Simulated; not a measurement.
# How volume shifts the phonons of CaTl

CaTl (space group Pm3̄m, No. 221), a = 3.819 Å. Phonons computed with PBEsol in the unnamed code at this volume V and at 0.97 and 1.03 V.

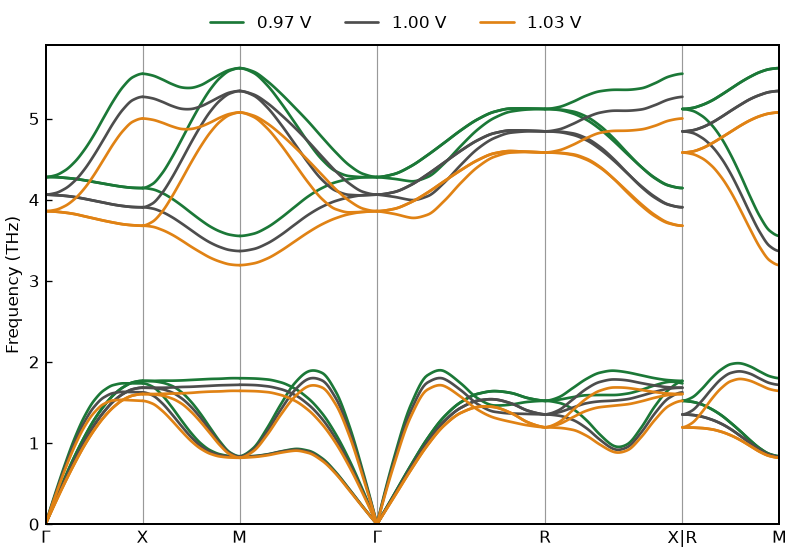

From 97 to 103 % of the volume the highest frequency goes from 5.62 THz to 5.08 THz. Every branch softens as the crystal expands.

Wall times in the study that this comes from, which may hold more runs than are used here (unnamed code, PBEsol, CaTl, 2 atoms, cutoff 420 eV), all on 4 threads of Intel Xeon Platinum 8488C (Sapphire Rapids), shared host:

| run | k-mesh | q-mesh | runs | wall time |
| --- | --- | --- | --- | --- |
| SCF | 6×6×6 | – | 1 | 1.8 s |
| cell relaxation | 12×12×12 | – | 2 | 2.8 to 3.9 s each |
| DFPT phonons | 12×12×12 | – | 1 | 9.9 s |
| DFPT phonons | 12×12×12 | 4×4×4 | 3 | 4 to 4.1 min each |
| SCF | 12×12×12 | – | 2 | 1.1 to 1.8 s each |
